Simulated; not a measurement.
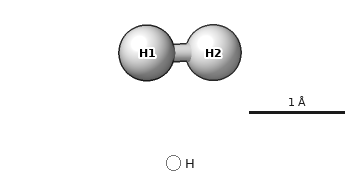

Fig. 1: The structure as given in the input (ball-and-stick view, seen at an oblique angle; atoms are numbered from 1 in the order of the input). Bond lengths as drawn: H–H 0.75 Å.

# Geometry relaxation of H2

The run: geometry relaxation of H2. Method and program: RKS PBE0-D4/def2-TZVP.

Figures and captions count atoms from 1; the log counts them from 0 in places.

Input file
```yaml
crystal:
  periodic: [false, false, false]
  atoms:
    - {symbol: H, position_ang: [0.651307, -1.906977, 0.602460]}
    - {symbol: H, position_ang: [1.303050, -1.557357, 0.738042]}
basis:
  gaussian: {orbitals: def2-TZVP}
hamiltonian: {xc: pbe0, dispersion: d4}
relax: {f_tol: 0.005, max_steps: 200}
```

Run as:
```bash
dft run in.yaml --threads 8 --pin off --events-out ev --progress --plain --max-ram 19148MiB
```

The program's output
```
Functional definition: PBE0
  name "PBE0"
  cite "Adamo & Barone, J. Chem. Phys. 110, 6158 (1999) doi:10.1063/1.478522"
  cite "Perdew, Burke & Ernzerhof, Phys. Rev. Lett. 77, 3865 (1996) doi:10.1103/PhysRevLett.77.3865"
  parent pbe
  parameter a = 0.25
  parameter kappa = 0.804
  parameter beta = 0.06672455060314922
  exchange = (1 - a)*pbe_x(kappa = kappa, mu = beta*pi^2/3) + a*exact_x
  correlation = pbe_c(beta = beta)
88 factors; their error is unknown
mean field evaluation 1: about -31.7054 eV, gradient 5.0e0 eV
mean field evaluation 2: about -31.7882 eV, gradient 7.2e-1 eV
mean field evaluation 4: about -31.7880 eV, gradient 5.9e-2 eV
mean field evaluation 8: about -31.7880 eV, gradient 1.7e-5 eV
mean field -31.78804963 eV, -1.1681892771 hartree, gradient 1.7e-5 eV, S^2 0.000000; 0 other end points of the search recorded, 0 dependent functions left out
the calculation of the forces begins
reference -31.78806553 eV, -1.1681898615 hartree; 1, 1 occupied and 11, 11 virtual orbitals, 88 factors
relax step   1: F+E_penalty+E_count = -31.78965832 eV  Δ(F+E_penalty+E_count) = +0.000e0 eV  max|allowed force component| = 1.784e-1 eV/Å  Δτ_max = 0.0000 Å  (15 SCF iters, accepted)
these checks for a lower state are left out or cut short: starts, cluster_reference, orbital_swaps, neighbouring_geometries, increment
88 factors; their error is unknown
mean field evaluation 16: about -31.7887 eV, gradient 8.2e-6 eV
mean field -31.78865261 eV, -1.1682114363 hartree, gradient 8.2e-6 eV, S^2 0.000000; 0 other end points of the search recorded, 0 dependent functions left out
the calculation of the forces begins
reference -31.78866847 eV, -1.1682120192 hartree; 1, 1 occupied and 11, 11 virtual orbitals, 88 factors
relax step   2: F+E_penalty+E_count = -31.79025918 eV  Δ(F+E_penalty+E_count) = -6.009e-4 eV  max|allowed force component| = 2.575e-3 eV/Å  Δτ_max = 0.0029 Å  (18 SCF iters, accepted)
88 factors; their error is unknown
mean field -31.78865261 eV, -1.1682114363 hartree, gradient 8.1e-6 eV, S^2 0.000000; 1 other end points of the search recorded, 0 dependent functions left out
the calculation of the forces begins
reference -31.78866847 eV, -1.1682120192 hartree; 1, 1 occupied and 11, 11 virtual orbitals, 88 factors
Total energy: -31.79027504 eV, -1.1682710595 hartree
Atom 0 at     0.653787    -1.905647     0.602976 Å, force     0.002575     0.001381     0.000536 eV/Å
Atom 1 at     1.300570    -1.558687     0.737526 Å, force    -0.002575    -0.001381    -0.000536 eV/Å
Dipole moment:    -0.000000    -0.000000    -0.000000 e Å
```

Trajectory as extended XYZ (Å, eV, eV/Å), 2 frames, from step=1 to step=2
```
2
Properties=species:S:1:pos:R:3:forces:R:3 step=1 energy=-31.78966
H     0.6513   -1.9070    0.6025    0.1784   0.0957   0.0371
H     1.3031   -1.5574    0.7380   -0.1784  -0.0957  -0.0371
2
Properties=species:S:1:pos:R:3:forces:R:3 step=2 energy=-31.79026
H     0.6538   -1.9056    0.6030    0.0026   0.0014   0.0005
H     1.3006   -1.5587    0.7375   -0.0026  -0.0014  -0.0005
```

Results in brief

| quantity | value |
| --- | --- |
| outcome | converged |
| total energy | −31.7903 eV |
| mean-field energy | −31.7887 eV |
| dispersion energy | −0.0016 eV |
| SCF solution under orbital rotations | stable |
| largest force (length of the vector) at the end | 0.003 eV/Å |
| dipole moment | 0.00 D |
| hardware | 8 threads of Intel Xeon @ 2.90GHz, 31 GiB of memory available, shared host |
| peak memory | 0.48 GiB |

Timing: the PBE0-D4/def2-TZVP relaxation behind this (2 atoms in its input) took 0.1 s (wall time) on 8 threads of Intel Xeon Platinum 8375C. The machine was shared, so the time is rough. The program was a development build.
